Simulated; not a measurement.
**EuCd2P2: easy axis and its convergence**

Wanted: the anisotropy energy of EuCd2P2 on more than one mesh.

Method: PBEsol with U = 6 eV on Eu f; plane-wave spin-polarised DFT, collinear, default PAW files, self-consistent single point.

**1. The structure**

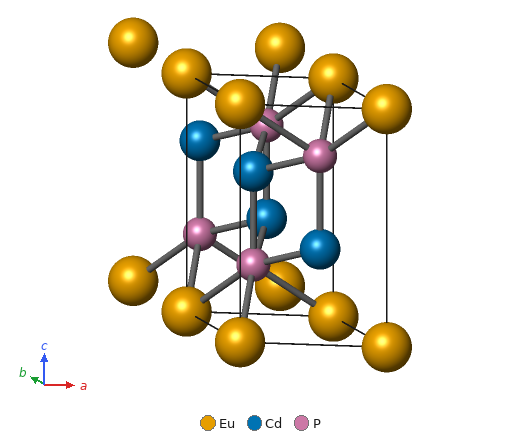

Start, viewed slightly off an axis; europium orange, cadmium blue, phosphorus pink. 1×2×1 cells are drawn. Bonds to atoms that aren't drawn are left out. Some periodic images of atoms are drawn too.

As a file:

```cif
data_structure
_symmetry_space_group_name_H-M 'P 1'
_symmetry_Int_Tables_number 1
_cell_length_a 4.3397
_cell_length_b 4.3397
_cell_length_c 7.1326
_cell_angle_alpha 90.000
_cell_angle_beta 90.000
_cell_angle_gamma 120.000
_cell_volume 116.33
loop_
_atom_site_label
_atom_site_type_symbol
_atom_site_fract_x
_atom_site_fract_y
_atom_site_fract_z
_atom_site_occupancy
Eu1 Eu 0.00000 0.00000 0.00000 1
Cd2 Cd 0.66667 0.33333 0.36159 1
Cd3 Cd 0.33333 0.66667 0.63841 1
P4 P 0.66667 0.33333 0.75297 1
P5 P 0.33333 0.66667 0.24703 1
```

**2. The magnetic state**

The anisotropy is taken about the ferromagnetic state from the start «ferro +», the lowest with moments of 2 typed orders that finished; other orders were not tried. Wavevectors q are in fractions of the reciprocal vectors of the smallest cell of the crystal, not of the conventional one.

The input, input.yaml:

```yaml
crystal:
  lattice:
    - [4.3397285508, 0.0, 0.0]
    - [-2.1698642754, 3.7583151705, 0.0]
    - [0.0, 0.0, 7.13261692]
  atoms:
    - { symbol: Eu, position: [0.0, 0.0, 0.0], spin: 7.0 }
    - { symbol: Cd, position: [0.66666667, 0.33333333, 0.36159118] }
    - { symbol: Cd, position: [0.33333333, 0.66666667, 0.63840882] }
    - { symbol: P, position: [0.66666667, 0.33333333, 0.75297234] }
    - { symbol: P, position: [0.33333333, 0.66666667, 0.24702766] }
magnetization:
  spin_polarized: true
kpoints:
  mp_grid: { grid: [12, 12, 6] }
hamiltonian:
  xc: pbesol
  hubbard: { sites: [{ species: Eu, l: f, u_eff: 6.0 }] }
scf:
  occupations: { method: fermi_dirac, width: 0.1 }
  lower_state_search: "off"
checkpoint:
  write: ground.run
  compress: false
  write_wavefunctions: false
  write_every: 100000
```

Started as:

```sh
$ dft run input.yaml --threads 4 --pin off --max-ram 8192MiB --backend cpu --events-out ev --progress --plain --runs-dir out
```

Numbers of over 12 decimals in the logs are rounded to 6 here.

What it wrote:

```text
Eu: projections on atomic orbitals take those of the free atom [Kr 4d10] 4f7 5s2 5p6 5d0 6s2, of charge +0.00 (hamiltonian.pseudopotentials.projection_atoms); the dataset's partial waves leave at most 1.0e-3 of an orbital's norm unspanned inside its sphere
Cd: projections on atomic orbitals take those of the free atom [Ar 3d10] 4s2 4p6 4d10 5s2, of charge +0.00 (hamiltonian.pseudopotentials.projection_atoms); the dataset's partial waves leave at most 1.3e-5 of an orbital's norm unspanned inside its sphere
P: projections on atomic orbitals take those of the free atom [Ne] 3s2 3p3, of charge +0.00 (hamiltonian.pseudopotentials.projection_atoms); the dataset's partial waves leave at most 1.0e-7 of an orbital's norm unspanned inside its sphere
Engine: dft, aarch64-unknown-linux-gnu
Pseudopotentials: kind: paw
Pseudopotential: Eu, paw, valence charge 17, recommended cutoff 420 eV (normal), Eu.paw
Pseudopotential: Cd, paw, valence charge 20, recommended cutoff 420 eV (normal), Cd.paw
Pseudopotential: P, paw, valence charge 5, recommended cutoff 420 eV (normal), P.paw
Functional definition: PBEsol
  exchange = pbesol_x
  correlation = pbesol_c
Crystal: 5 atoms, lattice volume = 116.333 Å³
Basis set: ecut = 420 eV, 2273 PW (Γ)
Bands: 45, of which v1, the nominal top of the filled ones, is band 34 counted from 1 (33 counted from 0)
Symmetry: 12 space group operations
Space group: P-3m1 (ITA 164), of the structure as read, at distance tolerance 4.9e-5 Å
Magnetic group: BNS 164.85 (UNI 1315), of the structure as read, at distance tolerance 4.9e-5 Å
k-points: 100 of 864
Non-local potential: Eu, projectors of the file, l = 0: 3, l = 1: 2, l = 2: 2, l = 3: 3
Non-local potential: Cd, projectors of the file, l = 0: 3, l = 1: 2, l = 2: 2, l = 3: 1
Non-local potential: P, projectors of the file, l = 0: 2, l = 1: 2, l = 2: 2
PAW form: soft (Blöchl's): semilocal exchange-correlation on the pseudo side does not see the compensation charge
PAW frozen core: Eu, regenerated for the run's functional, and the local potential with it (the file was generated under x = pbe(κ = 0.804, μ = 0.219515), c = pbe(β = 0.066725))
PAW frozen core: Cd, regenerated for the run's functional, and the local potential with it (the file was generated under x = pbe(κ = 0.804, μ = 0.219515), c = pbe(β = 0.066725))
PAW frozen core: P, regenerated for the run's functional, and the local potential with it (the file was generated under x = pbe(κ = 0.804, μ = 0.219515), c = pbe(β = 0.066725))
PAW one-centre angular grid: Eu, 590 points (default); XC on 64 Gauss nodes
PAW one-centre angular grid: Cd, 590 points (default); XC on 64 Gauss nodes
PAW one-centre angular grid: P, 110 points (default); XC on 64 Gauss nodes
Initial density: superposition of atomic densities (chi_scale 0.1, normalization cell)
Starting moments: Σ|m| = 7 μB on 1 of 5 sites
Initial wavefunctions: pseudopotential atomic-orbital guess
Functional: x = pbesol(κ = 0.804, μ = 0.123457), c = pbesol(β = 0.046)
SCF iter   1: F=—  HF=-26515.561128 eV  |F-HF|=—  |Δ(HF+E_count)|=         —  Δρ=1.91e-1 (↑1.91e-1 ↓1.45e-1)  dr2=1.02e1  dr2_m=2.96e1  M=7.001 μB ∫|m|=7.561 μB  β_m=1.00  ethr=3.10e-3  ⟨swp⟩=6.6  Hψ=33238  notcnv=0
preconditioner: auto → Resta (q_TF=auto, 2.489 Å⁻¹)  ε∞=5.9  [insulator: Δε(μ)=0.626 eV  Ē_g=10.840 eV  σ=0.100 eV  W_gap=0.92  n_scr=34 (ndim 8)  ℏωp=24.1 eV  f_vac=0.010  D(μ)=0.02/eV (n_scr^D=0)  ε∞_Penn≈5.9]
spin=Collinear: Resta preconditioning applied to the charge; magnetization (m = ρ↑ − ρ↓) channel mixes plain (no charge-response kernel on spin).
SCF iter   2: F=—  HF=-26507.885844 eV  |F-HF|=—  |Δ(HF+E_count)|=    7.68e0  Δρ=3.47e-2 (↑3.47e-2 ↓1.84e-2)  dr2=3.25e0  dr2_m=5.21e-1  M=7.000 μB ∫|m|=7.316 μB  β_m=1.00  ethr=3.10e-3  ⟨swp⟩=3.1  Hψ=20846  notcnv=0  defer=779
SCF iter   3: F=—  HF=-26510.394279 eV  |F-HF|=—  |Δ(HF+E_count)|=    2.51e0  Δρ=7.60e-3 (↑7.60e-3 ↓6.41e-3)  dr2=2.51e-1  dr2_m=4.76e-3  M=7.000 μB ∫|m|=7.209 μB  β_m=1.00  ethr=3.10e-3  ⟨swp⟩=3.4  Hψ=18541  notcnv=0  defer=714
SCF iter   4: F=—  HF=-26512.713726 eV  |F-HF|=—  |Δ(HF+E_count)|=    2.32e0  Δρ=3.95e-3 (↑3.53e-3 ↓3.95e-3)  dr2=5.75e-2  dr2_m=2.10e-3  M=7.000 μB ∫|m|=7.192 μB  β_m=1.00  ethr=3.75e-4  ⟨swp⟩=3.0  Hψ=18011  notcnv=0  defer=684
SCF iter   5: F=—  HF=-26514.270325 eV  |F-HF|=—  |Δ(HF+E_count)|=    1.56e0  Δρ=2.17e-3 (↑2.17e-3 ↓2.15e-3)  dr2=5.25e-3  dr2_m=3.80e-3  M=6.999 μB ∫|m|=7.175 μB  β_m=0.30  ethr=8.58e-5  ⟨swp⟩=2.5  Hψ=15332  notcnv=0  defer=684
Mixer restart at iter 5: flushing history
spin-set hold released at iteration 5 (site moments contracting): the magnetisation degrees of freedom join the quasi-Newton model from the next iteration; the mixer history was flushed
SCF iter   6: F=—  HF=-26514.914861 eV  |F-HF|=—  |Δ(HF+E_count)|=   6.45e-1  Δρ=2.53e-3 (↑1.68e-3 ↓2.53e-3)  dr2=3.62e-3  dr2_m=4.20e-3  M=7.000 μB ∫|m|=7.172 μB  β_m=0.65  ethr=7.84e-6  ⟨swp⟩=2.5  Hψ=15127  notcnv=0  defer=682
SCF iter   7: F=—  HF=-26515.531003 eV  |F-HF|=—  |Δ(HF+E_count)|=   6.16e-1  Δρ=3.28e-3 (↑3.28e-3 ↓7.64e-4)  dr2=6.24e-3  dr2_m=4.28e-3  M=6.999 μB ∫|m|=7.159 μB  β_m=0.58  ethr=5.41e-6  ⟨swp⟩=3.0  Hψ=19466  notcnv=0  defer=681
SCF iter   8: F=—  HF=-26515.528351 eV  |F-HF|=—  |Δ(HF+E_count)|=   2.65e-3  Δρ=6.82e-4 (↑6.81e-4 ↓6.82e-4)  dr2=1.85e-4  dr2_m=4.73e-4  M=7.000 μB ∫|m|=7.165 μB  β_m=0.70  ethr=5.41e-6  ⟨swp⟩=2.0  Hψ=14476  notcnv=0  defer=681
SCF iter   9: F=—  HF=-26515.529074 eV  |F-HF|=—  |Δ(HF+E_count)|=   7.23e-4  Δρ=2.95e-4 (↑2.95e-4 ↓1.93e-4)  dr2=6.53e-5  dr2_m=5.58e-5  M=7.000 μB ∫|m|=7.165 μB  β_m=0.83  ethr=2.77e-7  ⟨swp⟩=2.5  Hψ=14320  notcnv=0  defer=681
SCF iter  10: F=—  HF=-26515.529117 eV  |F-HF|=—  |Δ(HF+E_count)|=   4.32e-5  Δρ=5.00e-5 (↑4.64e-5 ↓5.00e-5)  dr2=1.37e-5  dr2_m=1.20e-7  M=7.000 μB ∫|m|=7.166 μB  β_m=0.88  ethr=9.75e-8  ⟨swp⟩=2.0  Hψ=13404  notcnv=0  defer=681
SCF iter  11: F=—  HF=-26515.529121 eV  |F-HF|=—  |Δ(HF+E_count)|=   4.39e-6  Δρ=2.17e-5 (↑2.17e-5 ↓2.15e-5)  dr2=3.72e-6  dr2_m=4.64e-9  M=7.000 μB ∫|m|=7.166 μB  β_m=0.94  ethr=2.04e-8  ⟨swp⟩=2.0  Hψ=13524  notcnv=0  defer=681
SCF iter  12: F=—  HF=-26515.529123 eV  |F-HF|=—  |Δ(HF+E_count)|=   2.11e-6  Δρ=5.20e-6 (↑5.20e-6 ↓4.13e-6)  dr2=1.65e-7  dr2_m=1.29e-9  M=7.000 μB ∫|m|=7.166 μB  β_m=0.97  ethr=5.56e-9  ⟨swp⟩=2.0  Hψ=12374  notcnv=0  defer=681
SCF iter  13: F=-26515.529124 eV  HF=-26515.529124 eV  |F-HF|=5.22e-9  |Δ(HF+E_count)|=   1.20e-7  Δρ=1.39e-6 (↑1.39e-6 ↓1.28e-6)  dr2=1.10e-8  dr2_m=8.21e-10  M=7.000 μB ∫|m|=7.166 μB  ethr=1.49e-10  ⟨swp⟩=12.9  Hψ=39538  notcnv=0
SCF 1 converged in 13 iterations: F = -26515.529124 eV  dr2 = 1.10e-8
[...]
SCF converged after 13 iterations
Magnetization: 6.9995 μB (36.9998 up, 30.0002 down)
Absolute magnetization: 7.1680 μB (∫|ρ↑−ρ↓|, with the PAW one-centre terms)
Spin contamination: 0.0129 ħ² per cell (⟨S²⟩ above its minimum at these occupations)
Per-site moments (μB) at R_I (Å): [(6.875315, 1.263505), (-0.00335828, 1.087113), (-0.00335828, 1.087113), (-0.027961, 1.087113), (-0.027961, 1.087113)]
Free energy (F): -26515.529124 eV
Harris-Foulkes:  -26515.529124 eV  (|F-HF|=5.22e-9)
Internal energy: -26515.527796 eV  (E = F + TS)
E sigma→0 (E₀):  -26515.528460 eV
Entropy (-TS):   -0.001327 eV (-0.265 meV/atom)
Fermi energy:    10.981846 eV
--- Per-component energies (eV) ---
  E_band       = -902.752587
  E_kinetic    = 1499.123264
  E_local      = -9478.280836  (includes V_loc(G=0)·N_el)
  E_nonlocal   = 621.906445
  E_hartree    = 4280.762467
  E_xc         = -648.724355
  E_vxc        = -765.751826  (∫ρ·V_xc dr)
  E_hubbard    = 0.137569  (on-site DFT+U / exact-exchange correction)
  E_vhub       = -20.671432  (the Hubbard potential's part of the band-sum identity)
  E_paw        = -15425.130891  (= ΣΔE_a)
  E_vpaw       = -1320.599745  (= ΣTr[D̂ρ^β])
  E_aug_tail   = 0.000029  (compensation charges beyond the density's cutoff)
  E_ewald      = -7366.684432
  E_core_change = 1.362943  (= ΣΔE_core)
  E_smearing   = -0.001327  (= −TS)
  E_closure    = 0.000000  (closes the sum)
  Σ components = -26515.529124   (vs F -26515.529124, Δ=0.00e0)
Occupation matrices written to <dir>
```

It took 23 s on 4 threads of Arm Neoverse V2, shared host; peak memory 1.1 GiB.

Site moment by atom:

| atom | site moment (μB) |
| --- | --- |
| Eu1 | 6.88 |
| Cd2 | 0.00 |
| Cd3 | 0.00 |
| P4 | -0.03 |
| P5 | -0.03 |

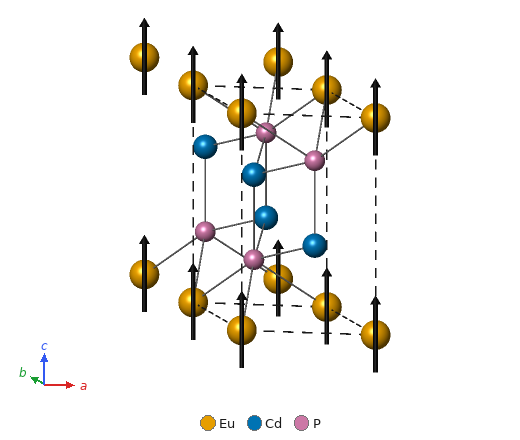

Site moment as arrows, the longest 6.88 μB. Up and down stand for the sign. Arrows give size and sign along the axis of quantisation, drawn up and down the page. Bonds to atoms that aren't drawn are left out. 1×2×1 cells are drawn. Some periodic images of atoms are drawn too.

**3. Anisotropy on a 8×8×4 mesh**

Without spin–orbit coupling the computed energy does not depend on the moments' direction. This run adds it in second variation and turns the moments along several directions.

input.yaml, the sections that differ from step 2:

```yaml
crystal:
  lattice:
    - [4.3397285508, 0.0, 0.0]
    - [-2.1698642754, 3.7583151705, 0.0]
    - [0.0, 0.0, 7.13261692]
  atoms:
    - { symbol: Eu, position: [0.0, 0.0, 0.0], spin: 6.9 }
    - { symbol: Cd, position: [0.66666667, 0.33333333, 0.36159118] }
    - { symbol: Cd, position: [0.33333333, 0.66666667, 0.63840882] }
    - { symbol: P, position: [0.66666667, 0.33333333, 0.75297234] }
    - { symbol: P, position: [0.33333333, 0.66666667, 0.24702766] }
output:
  eigenstates:
    nscf_kmesh: { grid: [8, 8, 4] }
    top_band: c102
    magnetocrystalline_anisotropy: {}
checkpoint:
  read: ground.run
# magnetization, kpoints, hamiltonian, scf: as in step 2
```

What it wrote:

```text
Warning: checkpoint.read: spin seed differs: saved …, current …; the loaded state replaces the seed-built initial guess (but the starting_ns of a DFT+U solve that opens without the state's occupation matrices), so the run may converge into the producing seed's basin, or, where the symmetry group that follows from this deck's starting moments and starting_ns does not hold the saved magnetisation, lose that magnetisation at its first build. Where atoms have moved since the state was saved, this difference can also decide whether moments are moved with them. A self-consistent run of this deck without the state starts from its starting moments and, under a DFT+U term, its starting_ns
[...]
Crystal: 5 atoms, lattice volume = 116.333 Å³
Basis set: ecut = 420 eV, 2273 PW (Γ)
Bands: 45, of which v1, the nominal top of the filled ones, is band 34 counted from 1 (33 counted from 0)
Symmetry: 12 space group operations
[...]
k-points: 100 of 864
[...]
Stability of the state it starts from, as read at its close in the collinear treatment: not read negative (Ritz values of 1 − χ₀K, real part plus size of imaginary part, from 0.92 to 0.97, by its mixing steps under the symmetry group of the SCF that read it); its run was given moments
Starting moments: Σ|m| = 6.9 μB on 1 of 5 sites; this step starts from the density that it was given
[...]
iter 1 solved again at ethr=2.48e-7 eV; its pass at ethr=3.10e-3 eV (dr2=1.66e-4 eV) is discarded
SCF iter   1: F=—  HF=-26515.529129 eV  |F-HF|=—  |Δ(HF+E_count)|=         —  Δρ=1.54e-6 (↑1.54e-6 ↓1.39e-6)  dr2=1.06e-8  dr2_m=1.17e-9  M=7.000 μB ∫|m|=7.166 μB  β_m=0.30  ethr=2.48e-7  ⟨swp⟩=3.9  Hψ=63981  notcnv=0
eigensolver tolerance schedule: the retry pair's looser diagonalisation over-reported the residual by 15632.00 of it (diagonalisation noise at an unbounded share of the residual, at the tolerance the schedule requests for it); recorded, not acted on — ethr = c·dr2/N_el stays at c = 1.0e-1
[...]
SCF iter   2: F=—  HF=-26515.529124 eV  |F-HF|=—  |Δ(HF+E_count)|=   5.30e-6  Δρ=9.59e-7 (↑9.43e-7 ↓9.59e-7)  dr2=7.31e-9  dr2_m=3.00e-10  M=7.000 μB ∫|m|=7.166 μB  β_m=0.53  ethr=1.58e-11  ⟨swp⟩=10.6  Hψ=45423  notcnv=0
SCF iter   3: F=-26515.529124 eV  HF=-26515.529124 eV  |F-HF|=1.30e-9  |Δ(HF+E_count)|=   4.55e-9  Δρ=9.24e-7 (↑9.24e-7 ↓4.90e-7)  dr2=2.70e-9  dr2_m=2.34e-10  M=7.000 μB ∫|m|=7.166 μB  ethr=1.09e-11  ⟨swp⟩=1.1  Hψ=22158  notcnv=0
SCF 1 converged in 3 iterations: F = -26515.529124 eV  dr2 = 2.70e-9
[...]
NSCF: frozen V_eff on 35 k-points
Magnetocrystalline anisotropy: 0 of 35 k-points coupled
Magnetocrystalline anisotropy: 35 of 35 k-points coupled
WARN: output.eigenstates.magnetocrystalline_anisotropy: its error can be most of it. The directions' energies differ by 7.47e-5 eV, and taking the induced magnetisation to first order in the spin–orbit coupling leaves an estimated error of 1.04e-4 eV. Compare self-consistent runs with magnetization.spin_orbit
SCF converged after 3 iterations
Magnetization: 6.9995 μB (36.9998 up, 30.0002 down)
Absolute magnetization: 7.1680 μB (∫|ρ↑−ρ↓|, with the PAW one-centre terms)
[...]
Per-site moments (μB) at R_I (Å): [(6.875317, 1.263505), (-0.0033587, 1.087113), (-0.0033587, 1.087113), (-0.027960, 1.087113), (-0.027960, 1.087113)]
Free energy (F): -26515.529124 eV
[...]
Internal energy: -26515.527797 eV  (E = F + TS)
E sigma→0 (E₀):  -26515.528460 eV
Entropy (-TS):   -0.001327 eV (-0.265 meV/atom)
Fermi energy:    10.981851 eV
[...]
--- Band table (eV; the first three rows and the last of 200) ---
  k-point 0 ↑: bands = [... 30 lower, 8.8824, 8.9657, 9.0680, 9.0680, 10.7522, 10.7522, 10.7731, 11.1149, ... 7 higher]
  k-point 1 ↑: bands = [... 30 lower, 8.8822, 8.9656, 9.1438, 9.1438, 10.0832, 10.6225, 10.6225, 11.3494, ... 7 higher]
  k-point 2 ↑: bands = [... 30 lower, 8.8827, 8.9656, 9.3090, 9.3090, 9.3628, 10.3593, 10.3593, 11.2650, ... 7 higher]
  k-point 99 ↓: bands = [... 30 lower, 12.8923, 12.8923, 14.6104, 14.6461, 14.6461, 14.8304, 16.3831, 16.3831, ... 7 higher]
Occupation matrices written to <dir>
```

It took 66 s on 4 threads; peak memory 1.2 GiB; 4.2 min of CPU time.

This step gave:

```
free energy                     : -26515.5291 eV
gap by band count               : 0.3419 eV
magnetization                   : 7.000 μB
symmetry operations             : 12
final state                     : ferromagnetic
electrons in the Hubbard shells : 6.982 electrons
kernel scale                    : 1.007
Goldstone residual              : 0.009995
uniaxial constants K1, K2       : -0.06904, -0.005662 meV
K1, K2 by tetrahedra            : -0.07002, -0.005874 meV
```

(Continued in part 2 of 2.)

[Logs and program files are shortened in this print: banners, set-up blocks, solver, clock and traceback lines can be left out without a mark of their own.]

[Logs are printed without paths, hosts, clocks, repeated set-up lines and the standing remarks that a program may print on its own settings, such as how far it seeks lower states.]

[Hosts, paths, dates, database ids (printed as entryN), source tags and the programs' standing remarks are cut or masked in the printed files.]

[Where a cell is said to come from a database of computed structures, the database is the Materials Project.]
